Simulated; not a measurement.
**Single-point calculation, with input and output: Si₈N**

Si₈N (slab, 9 atoms in the cell), computed with DFT, PBEsol, plane waves, PAW, spin-polarised.

The structure derives from an entry of the Crystallography Open Database. Figures and captions count atoms from 1; the log counts them from 0 in places.

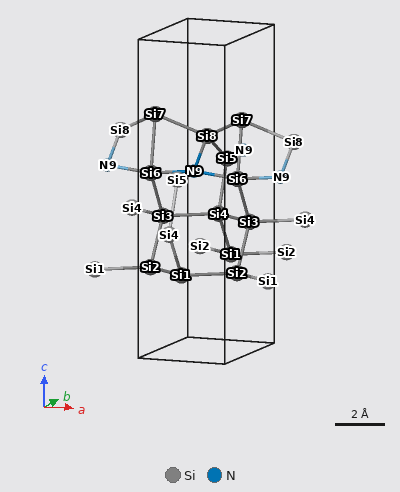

*The structure (ball-and-stick view of the cell of the calculation, with the vacuum cut short, seen slightly off an axis; neighbours outside the cell are drawn fainter; atoms are numbered from 1 in the order of the input). An atom can appear more than once, as a periodic image.*

Input:
```yaml
crystal:
  lattice:
    - [3.8417168286, 0.0, 0.0]
    - [0.0, 5.4330080418, 0.0]
    - [0.0, 0.0, 24.7625752429]
  atoms:
    - { symbol: Si, position: [0.5, 0.0, 0.3432599363] }
    - { symbol: Si, position: [0.0, 0.25, 0.3432599363] }
    - { symbol: Si, position: [0.0, 0.5, 0.4208309642] }
    - { symbol: Si, position: [0.5, 0.75, 0.4208309642] }
    - { symbol: Si, position: [0.5, -0.0805487053, 0.5077358648] }
    - { symbol: Si, position: [0.0, 0.2580670725, 0.5017989045] }
    - { symbol: Si, position: [0.0, 0.3466536523, 0.5978652324] }
    - { symbol: Si, position: [0.5, 0.5178003813, 0.5599003808] }
    - { symbol: "N", position: [0.5, 0.2523383372, 0.510106794], spin: 3.0 }
basis:
  ecutwfc: 420
kpoints:
  mp_grid: { grid: [3, 2, 1] }
hamiltonian:
  xc: pbesol
scf:
  occupations: { method: gaussian, width: 0.05 }
output:
  forces: true
  eigenvalues: true
magnetization:
  spin_polarized: true
efield:
  axis: 3
  dipole_correction: true
  ramp_width: 0.04
```

Run as:
```bash
dft run input.yaml --threads 2 --pin off --max-ram 5120MiB --backend cpu --events-out ev --progress --plain --runs-dir out
```

The program's output:
```
Engine: dft, x86_64-unknown-linux-gnu
Pseudopotentials: kind: paw
Pseudopotential: Si, paw, valence charge 4, recommended cutoff 420 eV (normal), Si.paw
Pseudopotential: N, paw, valence charge 5, recommended cutoff 420 eV (normal), N.paw
Functional definition: PBEsol
  exchange = pbesol_x
  correlation = pbesol_c
Crystal: 9 atoms, lattice volume = 516.846 Å³
Basis set: ecut = 420 eV, 10101 PW (Γ), exchange–correlation on 54×80×360 points (8 copies of the dense FFT grid, shifted against one another)
Bands: 29, of which v1, the nominal top of the filled ones, is band 19 counted from 1 (18 counted from 0)
Symmetry: 2 space group operations
k-points: 4 of 6
Non-local potential: Si, projectors of the file, l = 0: 2, l = 1: 2, l = 2: 2
Non-local potential: N, projectors of the file, l = 0: 2, l = 1: 2, l = 2: 1
PAW form: soft (Blöchl's): semilocal exchange-correlation on the pseudo side does not see the compensation charge
PAW frozen core: Si, regenerated for the run's functional, and the local potential with it (the file was generated under x = pbe(κ = 0.804, μ = 0.2195149727645171), c = pbe(β = 0.06672455060314922))
PAW frozen core: N, regenerated for the run's functional, and the local potential with it (the file was generated under x = pbe(κ = 0.804, μ = 0.2195149727645171), c = pbe(β = 0.06672455060314922))
PAW one-centre angular grid: Si, 110 points (default); XC on 64 Gauss nodes
PAW one-centre angular grid: N, 110 points (default); XC on 64 Gauss nodes
Initial density: superposition of atomic densities (neutral atoms: chi_scale 0, normalization atom)
Starting moments: Σ|m| = 3 μB on 1 of 9 sites
Initial wavefunctions: pseudopotential atomic-orbital guess
Functional: x = pbesol(κ = 0.804, μ = 0.12345679012345678), c = pbesol(β = 0.046)
SCF iter   1: F=—  HF=-5345.030113 eV  |F-HF|=—  |Δ(HF+E_count)|=         —  Δρ=4.17e-2 (↑1.81e-2 ↓4.17e-2)  dr2=1.31e1  dr2_m=3.26e0  M=0.179 μB ∫|m|=0.901 μB  β_m=0.30  ethr=3.10e-3  p=-0.000 e·Å  D=-2.23e-8 V/Å  ΔV_dip=0.00 eV  dr2_dipole=5.32e-1  V_vac-E_F(+/−)=6.36/6.36 eV  ⟨swp⟩=10.4  Hψ=1682  notcnv=0
efield: sawtooth ramp at fractional position 0.9506 (placed from the atoms, in the widest stretch of the axis that holds none; the zero of the levels goes with the place), width 0.0400; the density the first Hamiltonian is built on has a dipole p = -0.000 e·Å; the dipole correction subtracts the counter field D = -2.23e-8 V/Å, which shifts the + side's vacuum level by +0.00 eV against the − side's; the planar-averaged density in the ramp window peaks in size at 3.4e-8 e/Å³
preconditioner: auto → Resta (q_TF=auto, 1.758 Å⁻¹)  ε∞=2.5  [insulator: Δε(μ)=0.139 eV  Ē_g=7.999 eV  σ=0.050 eV  W_gap=0.54  n_scr=44 (ndim 8)  ℏωp=9.7 eV  f_vac=0.574  D(μ)=5.00/eV (n_scr^D=20)  ε∞_Penn≈2.5  vacuum switching on, ρ_ref=4.6e-3 e/Å³]
spin=Collinear: Resta preconditioning applied to the charge; magnetization (m = ρ↑ − ρ↓) channel mixes plain (no charge-response kernel on spin).
SCF iter   2: F=—  HF=-5345.152320 eV  |F-HF|=—  |Δ(HF+E_count)|=   1.22e-1  Δρ=2.10e-2 (↑2.10e-2 ↓1.98e-2)  dr2=3.12e1  dr2_m=1.44e0  M=0.900 μB ∫|m|=1.167 μB  β_m=0.30  ethr=3.10e-3  p=-0.216 e·Å  D=-7.55e-2 V/Å  ΔV_dip=1.87 eV  dr2_dipole=1.16e1  V_vac-E_F(+/−)=6.39/4.52 eV  ⟨swp⟩=3.9  Hψ=572  notcnv=0  defer=28  κ⁻¹=1.0e0(r=1)
preconditioner: auto → LDOS  [metal: Δε(μ)=0.047 eV  Ē_g=7.679 eV  σ=0.050 eV  W_gap=0.45  n_scr=44 (ndim 8)  ℏωp=9.7 eV  f_vac=0.576  D(μ)=7.03/eV (n_scr^D=30)]
spin=Collinear: LDOS preconditioning applied to the charge; magnetization (m = ρ↑ − ρ↓) channel mixes plain (no charge-response kernel on spin).
SCF iter   3: F=—  HF=-5344.975295 eV  |F-HF|=—  |Δ(HF+E_count)|=   1.77e-1  Δρ=2.42e-2 (↑1.05e-2 ↓2.42e-2)  dr2=4.14e0  dr2_m=1.09e0  M=0.280 μB ∫|m|=0.654 μB  β_m=0.30  ethr=3.10e-3  p=-0.050 e·Å  D=-1.75e-2 V/Å  ΔV_dip=0.43 eV  dr2_dipole=1.61e-2  V_vac-E_F(+/−)=6.16/5.73 eV  ⟨swp⟩=3.6  Hψ=518  notcnv=0  defer=28  κ⁻¹=3.5e-3(r=2)
SCF iter   4: F=—  HF=-5344.465440 eV  |F-HF|=—  |Δ(HF+E_count)|=   5.10e-1  Δρ=1.35e-2 (↑1.35e-2 ↓9.06e-3)  dr2=1.19e0  dr2_m=5.49e-1  M=0.466 μB ∫|m|=0.714 μB  β_m=0.30  ethr=3.10e-3  p=-0.052 e·Å  D=-1.83e-2 V/Å  ΔV_dip=0.45 eV  dr2_dipole=3.73e-1  V_vac-E_F(+/−)=5.34/4.89 eV  ⟨swp⟩=3.1  Hψ=514  notcnv=0  defer=36  κ⁻¹=5.3e-4(r=3)
SCF iter   5: F=—  HF=-5344.578033 eV  |F-HF|=—  |Δ(HF+E_count)|=   1.13e-1  Δρ=1.06e-2 (↑7.56e-3 ↓1.06e-2)  dr2=5.70e-1  dr2_m=3.77e-1  M=0.108 μB ∫|m|=0.471 μB  β_m=0.30  ethr=3.10e-3  p=-0.003 e·Å  D=-1.17e-3 V/Å  ΔV_dip=0.03 eV  dr2_dipole=8.99e-2  V_vac-E_F(+/−)=5.25/5.22 eV  ⟨swp⟩=1.9  Hψ=357  notcnv=0  defer=36  κ⁻¹=2.5e-4(r=4)
SCF iter   6: F=—  HF=-5344.638978 eV  |F-HF|=—  |Δ(HF+E_count)|=   6.09e-2  Δρ=7.12e-3 (↑7.12e-3 ↓6.28e-3)  dr2=4.67e-2  dr2_m=2.11e-1  M=0.211 μB ∫|m|=0.454 μB  β_m=0.30  ethr=1.54e-3  p=-0.011 e·Å  D=-3.78e-3 V/Å  ΔV_dip=0.09 eV  dr2_dipole=1.24e-2  V_vac-E_F(+/−)=5.06/4.97 eV  ⟨swp⟩=1.8  Hψ=317  notcnv=0  defer=39  κ⁻¹=1.3e-4(r=5)
SCF iter   7: F=—  HF=-5344.694472 eV  |F-HF|=—  |Δ(HF+E_count)|=   5.55e-2  Δρ=5.45e-3 (↑5.45e-3 ↓5.20e-3)  dr2=4.31e-3  dr2_m=1.34e-1  M=0.131 μB ∫|m|=0.367 μB  β_m=0.30  ethr=1.26e-4  p=-0.005 e·Å  D=-1.73e-3 V/Å  ΔV_dip=0.04 eV  dr2_dipole=2.95e-4  V_vac-E_F(+/−)=5.01/4.97 eV  ⟨swp⟩=1.8  Hψ=338  notcnv=0  defer=40  κ⁻¹=1.3e-5(r=6)
SCF iter   8: F=—  HF=-5344.730668 eV  |F-HF|=—  |Δ(HF+E_count)|=   3.62e-2  Δρ=4.30e-3 (↑4.09e-3 ↓4.30e-3)  dr2=3.86e-3  dr2_m=8.32e-2  M=0.099 μB ∫|m|=0.310 μB  β_m=0.38  ethr=1.17e-5  p=-0.006 e·Å  D=-1.98e-3 V/Å  ΔV_dip=0.05 eV  dr2_dipole=8.20e-4  V_vac-E_F(+/−)=4.98/4.93 eV  ⟨swp⟩=2.0  Hψ=344  notcnv=0  defer=40
Mixer restart at iter 8: flushing history
spin-set hold released at iteration 8 (site moments contracting): the magnetisation degrees of freedom join the quasi-Newton model from the next iteration; the mixer history was flushed
SCF iter   9: F=—  HF=-5344.756666 eV  |F-HF|=—  |Δ(HF+E_count)|=   2.60e-2  Δρ=3.16e-3 (↑2.94e-3 ↓3.16e-3)  dr2=4.37e-3  dr2_m=4.41e-2  M=0.071 μB ∫|m|=0.252 μB  β_m=0.65  ethr=1.04e-5  p=-0.006 e·Å  D=-2.14e-3 V/Å  ΔV_dip=0.05 eV  dr2_dipole=1.06e-3  V_vac-E_F(+/−)=4.98/4.93 eV  ⟨swp⟩=2.0  Hψ=339  notcnv=0  defer=40
density mixer auto → msr1: a metal under ldos (density of states about μ 0.90 of a free-electron gas's, 44 screened modes)
SCF iter  10: F=—  HF=-5344.787412 eV  |F-HF|=—  |Δ(HF+E_count)|=   3.07e-2  Δρ=2.26e-4 (↑2.26e-4 ↓2.08e-4)  dr2=4.89e-4  dr2_m=1.95e-4  M=0.014 μB ∫|m|=0.075 μB  β_m=0.78  ethr=1.04e-5  p=-0.009 e·Å  D=-3.10e-3 V/Å  ΔV_dip=0.08 eV  dr2_dipole=1.33e-4  V_vac-E_F(+/−)=4.97/4.89 eV  ⟨swp⟩=3.6  Hψ=524  notcnv=0  defer=40
SCF iter  11: F=—  HF=-5344.788239 eV  |F-HF|=—  |Δ(HF+E_count)|=   8.27e-4  Δρ=9.70e-5 (↑8.28e-5 ↓9.70e-5)  dr2=1.12e-4  dr2_m=2.57e-5  M=0.012 μB ∫|m|=0.050 μB  β_m=0.74  ethr=1.32e-6  p=-0.010 e·Å  D=-3.47e-3 V/Å  ΔV_dip=0.09 eV  dr2_dipole=6.15e-9  V_vac-E_F(+/−)=4.97/4.89 eV  ⟨swp⟩=2.0  Hψ=406  notcnv=0  defer=40
SCF iter  12: F=—  HF=-5344.788285 eV  |F-HF|=—  |Δ(HF+E_count)|=   4.55e-5  Δρ=5.06e-5 (↑4.37e-5 ↓5.06e-5)  dr2=4.71e-5  dr2_m=9.55e-6  M=0.010 μB ∫|m|=0.041 μB  β_m=0.84  ethr=3.02e-7  p=-0.010 e·Å  D=-3.50e-3 V/Å  ΔV_dip=0.09 eV  dr2_dipole=1.35e-5  V_vac-E_F(+/−)=4.97/4.88 eV  ⟨swp⟩=2.0  Hψ=327  notcnv=0  defer=40
SCF iter  13: F=—  HF=-5344.788218 eV  |F-HF|=—  |Δ(HF+E_count)|=   6.73e-5  Δρ=2.95e-5 (↑2.95e-5 ↓2.69e-5)  dr2=1.18e-6  dr2_m=3.67e-6  M=0.009 μB ∫|m|=0.033 μB  β_m=0.92  ethr=1.27e-7  p=-0.010 e·Å  D=-3.57e-3 V/Å  ΔV_dip=0.09 eV  dr2_dipole=1.25e-7  V_vac-E_F(+/−)=4.97/4.88 eV  ⟨swp⟩=2.5  Hψ=346  notcnv=0  defer=40
SCF iter  14: F=—  HF=-5344.788237 eV  |F-HF|=—  |Δ(HF+E_count)|=   1.95e-5  Δρ=1.77e-5 (↑1.72e-5 ↓1.77e-5)  dr2=1.19e-6  dr2_m=1.34e-6  M=0.007 μB ∫|m|=0.024 μB  β_m=0.96  ethr=3.18e-9  p=-0.010 e·Å  D=-3.61e-3 V/Å  ΔV_dip=0.09 eV  dr2_dipole=7.49e-8  V_vac-E_F(+/−)=4.97/4.88 eV  ⟨swp⟩=3.1  Hψ=488  notcnv=0  defer=40
SCF iter  15: F=—  HF=-5344.788248 eV  |F-HF|=—  |Δ(HF+E_count)|=   1.06e-5  Δρ=1.11e-5 (↑1.06e-5 ↓1.11e-5)  dr2=8.33e-7  dr2_m=5.17e-7  M=0.005 μB ∫|m|=0.016 μB  β_m=0.98  ethr=3.18e-9  p=-0.010 e·Å  D=-3.61e-3 V/Å  ΔV_dip=0.09 eV  dr2_dipole=6.97e-8  V_vac-E_F(+/−)=4.97/4.88 eV  ⟨swp⟩=3.1  Hψ=449  notcnv=0  defer=40
SCF iter  16: F=—  HF=-5344.788252 eV  |F-HF|=—  |Δ(HF+E_count)|=   4.52e-6  Δρ=8.31e-6 (↑7.73e-6 ↓8.31e-6)  dr2=4.03e-7  dr2_m=2.66e-7  M=0.004 μB ∫|m|=0.011 μB  β_m=0.99  ethr=2.25e-9  p=-0.010 e·Å  D=-3.61e-3 V/Å  ΔV_dip=0.09 eV  dr2_dipole=4.60e-8  V_vac-E_F(+/−)=4.97/4.88 eV  ⟨swp⟩=3.5  Hψ=459  notcnv=0  defer=40
SCF iter  17: F=—  HF=-5344.788255 eV  |F-HF|=—  |Δ(HF+E_count)|=   2.95e-6  Δρ=5.46e-6 (↑5.46e-6 ↓5.26e-6)  dr2=1.41e-7  dr2_m=1.25e-7  M=0.003 μB ∫|m|=0.006 μB  β_m=1.00  ethr=1.09e-9  p=-0.010 e·Å  D=-3.60e-3 V/Å  ΔV_dip=0.09 eV  dr2_dipole=5.36e-9  V_vac-E_F(+/−)=4.97/4.88 eV  ⟨swp⟩=3.0  Hψ=458  notcnv=0  defer=40
SCF iter  18: F=—  HF=-5344.788257 eV  |F-HF|=—  |Δ(HF+E_count)|=   1.44e-6  Δρ=2.98e-6 (↑2.98e-6 ↓2.77e-6)  dr2=8.99e-8  dr2_m=3.16e-8  M=0.001 μB ∫|m|=0.003 μB  β_m=0.96  ethr=2.70e-10  p=-0.010 e·Å  D=-3.60e-3 V/Å  ΔV_dip=0.09 eV  dr2_dipole=4.84e-9  V_vac-E_F(+/−)=4.97/4.88 eV  ⟨swp⟩=18.2  Hψ=1693  notcnv=0
SCF iter  19: F=—  HF=-5344.788257 eV  |F-HF|=—  |Δ(HF+E_count)|=   3.16e-7  Δρ=1.41e-6 (↑1.32e-6 ↓1.41e-6)  dr2=1.92e-8  dr2_m=6.87e-9  M=0.000 μB ∫|m|=0.001 μB  β_m=0.95  ethr=2.43e-10  p=-0.010 e·Å  D=-3.60e-3 V/Å  ΔV_dip=0.09 eV  dr2_dipole=1.60e-9  V_vac-E_F(+/−)=4.97/4.88 eV  ⟨swp⟩=7.0  Hψ=1030  notcnv=0
SCF iter  20: F=—  HF=-5344.788257 eV  |F-HF|=—  |Δ(HF+E_count)|=   8.22e-8  Δρ=4.82e-7 (↑4.82e-7 ↓4.25e-7)  dr2=2.68e-9  dr2_m=6.78e-10  M=0.000 μB ∫|m|=0.000 μB  β_m=0.94  ethr=5.19e-11  p=-0.010 e·Å  D=-3.60e-3 V/Å  ΔV_dip=0.09 eV  dr2_dipole=2.05e-10  V_vac-E_F(+/−)=4.97/4.88 eV  ⟨swp⟩=6.4  Hψ=861  notcnv=0
SCF iter  21: F=—  HF=-5344.788257 eV  |F-HF|=—  |Δ(HF+E_count)|=   1.04e-8  Δρ=1.89e-7 (↑1.83e-7 ↓1.89e-7)  dr2=5.83e-11  dr2_m=1.58e-10  M=0.000 μB ∫|m|=0.000 μB  β_m=0.97  ethr=7.23e-12  p=-0.010 e·Å  D=-3.60e-3 V/Å  ΔV_dip=0.09 eV  dr2_dipole=1.28e-15  V_vac-E_F(+/−)=4.97/4.88 eV  ⟨swp⟩=4.4  Hψ=632  notcnv=0
SCF iter  22: F=-5344.788257 eV  HF=-5344.788257 eV  |F-HF|=4.31e-10  |Δ(HF+E_count)|=  3.70e-10  Δρ=6.24e-8 (↑4.22e-8 ↓6.24e-8)  dr2=5.05e-11  dr2_m=9.19e-12  M=0.000 μB ∫|m|=0.000 μB  ethr=1.00e-12  p=-0.010 e·Å  D=-3.60e-3 V/Å  ΔV_dip=0.09 eV  dr2_dipole=6.12e-12  V_vac-E_F(+/−)=4.97/4.88 eV  ⟨swp⟩=3.2  Hψ=450  notcnv=0
SCF 1 converged in 22 iterations: F = -5344.788257 eV  dr2 = 5.05e-11
  greatest PAW one-centre occupation: 0.809 electrons in one spin orbital (limit 2), on the N atom at site 8 (counted from 0), in its partial waves of l = 0
```

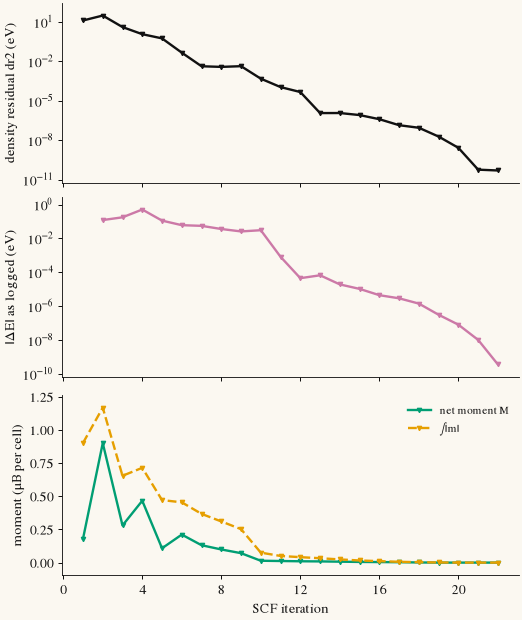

*Convergence of the self-consistent field: density residual dr2, size of the energy change and magnetic moment against the SCF iteration.*

The residual comes down, with one marked jump up, by a factor of about 2.5, at step 2. The net moment goes from 0.2 to 0.0 μB per cell, with excursions between 0.0 and 0.9 on the way, and ∫|m| falls to zero.

```
WARN: the starting moments were not kept: the SCF closed with an absolute magnetisation of 1.5e-5 μB, where they sum to 3 μB in size (1 site). That is at most 0.1 of that sum. Measured as dr2_m measures the in/out step, that magnetisation stands 1.0e-11 eV from none, at or under the dr2_threshold of 1.0e-7 eV: it is no larger than a step whose dr2_m would equal this threshold. The system may hold no moment; this SCF shows only that its start led to no more than that. To try another start: raise the starting moments (crystal.atoms[].spin, magnetization.per_species, magnetization.initial_magnetization, or on a non-collinear deck that types none of these the spinor_matrix: blocks that start its atoms; where the total moment is fixed, keep their sum and leave initial_magnetization as it is; typed ones take the place of any that the run laid by itself, positive ones on a crystal's lanthanoids without a Hubbard term where scf.initial_density.shell_occupations: [] is typed) or, if the notice of its spin-set hold's release reads "site moments contracting" or "site moments show no strong build", lengthen the hold (scf.mixing.spin_hold: { on: { confirm: 4 } }). Each may lead to a state that holds a moment. A second SCF, from the converged charge density, with the starting moments and any scf.initial_density.shell_occupations laid on it anew, would have followed, and was not run: the deck does not ask for one (magnetization.retry_lost_moments is false, the default). To let it run, set magnetization.retry_lost_moments: true and run the deck again, where that key's refused combinations let it; where memory then withholds it, that run's warning says so.
SCF converged after 22 iterations
Magnetization: 0.0000 μB (18.5000 up, 18.5000 down)
Absolute magnetization: 0.0000 μB (∫|ρ↑−ρ↓|, with the PAW one-centre terms)
Spin contamination: 0.0000 ħ² per cell (⟨S²⟩ above its minimum at these occupations)
Per-site moments (μB) at R_I (Å): [(7.725607989012529e-7, 0.9704316152779304), (1.5399983504467485e-6, 0.9704316152779304), (9.443648326809136e-8, 0.9704316152779302), (1.3062082275532308e-7, 0.9655159122024276), (-6.100464042697446e-8, 0.7464313969250942), (2.2650747153361164e-7, 0.7969889042732039), (9.034941877789603e-7, 0.96193942795429), (-1.6071146329251653e-7, 0.782711382942397), (-3.2851380998072124e-7, 0.7464313969250942)]
Free energy (F): -5344.788257 eV
Harris-Foulkes:  -5344.788257 eV  (|F-HF|=4.31e-10)
Internal energy: -5344.785100 eV  (E = F + TS)
E sigma→0 (E₀):  -5344.786678 eV
Entropy (-TS):   -0.003157 eV (-0.351 meV/atom)
Fermi energy:    -1.342439 eV
Dipole field:    D = -0.003607 V/Å  (p = -0.010302 e·Å, saw-weighted, corrected)
Work function:   Φ+ = 4.9711 eV   Φ− = 4.8818 eV
Levels:          The Fermi level and band energies are counted from a zero that moves with the ramp; work functions are not
--- Per-component energies (eV) ---
  E_band       = -245.517515
  E_kinetic    = 448.006765
  E_local      = -12630.112533  (includes V_loc(G=0)·N_el)
  E_nonlocal   = 252.146700
  E_hartree    = 6082.878989
  E_xc         = -492.707779
  E_vxc        = -444.787411  (∫ρ·V_xc dr)
  E_paw        = -4111.444319  (= ΣΔE_a)
  E_vpaw       = -36.522490  (= ΣTr[D̂ρ^β])
  E_aug_tail   = 0.000144  (compensation charges beyond the density's cutoff)
  E_efield     = 0.000019  (sawtooth field / dipole correction)
  E_vefield    = -0.006961  (∫n·V_field dr)
  E_ewald      = 5106.166330
  E_core_change = 0.280584  (= ΣΔE_core)
  E_smearing   = -0.003157  (= −TS)
  E_closure    = -0.000000  (closes the sum)
  Σ components = -5344.788257   (vs F -5344.788257, Δ=0.00e0)
--- Forces (eV/Å), atoms counted from 1 ---
  atom   1  Si     0.00000000     0.64628967     0.13040425
  atom   2  Si     0.00000000    -0.76008514     0.36975343
  atom   3  Si     0.00000000    -0.01154995     0.12148044
  atom   4  Si     0.00000000    -0.11817886    -0.23146261
  atom   5  Si     0.00000000    -0.22514106    -0.00468036
  atom   6  Si     0.00000000     0.10773088     0.04981252
  atom   7  Si     0.00000000     0.28448276    -0.39074620
  atom   8  Si     0.00000000    -0.20472278    -0.04192803
  atom   9  N      0.00000000     0.28117624    -0.00263173
  max |Σ_I F_I| component: 1.75e-6 eV/Å
--- Band table (eV; the first three rows and the last of 8) ---
  k-point 0 ↑: bands = ["-18.3401", "-12.1870", "-11.2485", "-10.1820", "-9.4602", "-8.3061", "-7.8039", "-7.3353", "-6.5087", "-5.2037", "-4.4748", "-4.0529", "-3.2535", "-2.9798", "-2.3317", "-2.2096", "-1.7870", "-1.4516", "-0.7941", "-0.3670", "0.2828", "0.4952", "0.7973", "1.6733", "1.6834", "2.1943", "2.5233", "2.6959", "3.0685"]
  k-point 1 ↑: bands = ["-18.2944", "-12.2097", "-11.2263", "-11.0052", "-9.1245", "-8.2696", "-7.9427", "-6.6423", "-6.2722", "-5.0723", "-4.4524", "-4.1090", "-2.8839", "-2.4697", "-2.3110", "-2.2175", "-1.6919", "-1.4867", "-1.3968", "-0.9106", "-0.1774", "0.4614", "0.5823", "1.1295", "1.2798", "2.3234", "2.8189", "2.8438", "3.0219"]
  k-point 2 ↑: bands = ["-17.9887", "-11.6453", "-11.0889", "-10.1773", "-9.4043", "-8.8694", "-8.1876", "-7.1233", "-6.2335", "-5.7249", "-4.8232", "-4.4963", "-3.6921", "-3.6782", "-3.5811", "-2.9111", "-2.2082", "-1.8600", "-1.7259", "-0.9036", "0.1999", "0.8290", "1.4581", "1.8874", "1.9661", "2.1498", "2.5536", "2.9541", "3.2726"]
  k-point 3 ↓: bands = ["-17.9492", "-11.6803", "-11.1301", "-10.3319", "-10.0640", "-8.2009", "-7.5160", "-7.1011", "-6.3347", "-5.9606", "-5.5568", "-4.5998", "-4.2990", "-3.5475", "-3.2402", "-2.4167", "-1.9623", "-1.8726", "-1.2767", "-0.8113", "-0.0973", "1.2108", "1.4941", "2.0728", "2.3721", "2.6605", "2.9269", "3.2737", "3.6930"]
```

Key numbers:

- outcome: converged
- electrons treated: 37
- free energy: −5344.7883 eV
- Fermi energy: −1.342 eV
- gap on the k-point mesh: none (metallic)
- net moment of the cell: 0.00 μB
- integrated absolute moment: 0.00 μB
- largest force (length of the vector): 0.845 eV/Å
- hardware: 2 threads of Intel Xeon (Granite Rapids), 32 GiB of memory available, shared host
- wall time: 10 s (CPU time 20 s)
- peak memory: 0.68 GiB

Remarks:

Settings chosen away from the usual ones: kpoints.mp_grid.grid set to [3, 2, 1] (from [8, 6, 1]). These settings are looser than, or depart from, a standard set-up, so the numbers are not reference values for this system. The program warns: some starting moments were not kept.
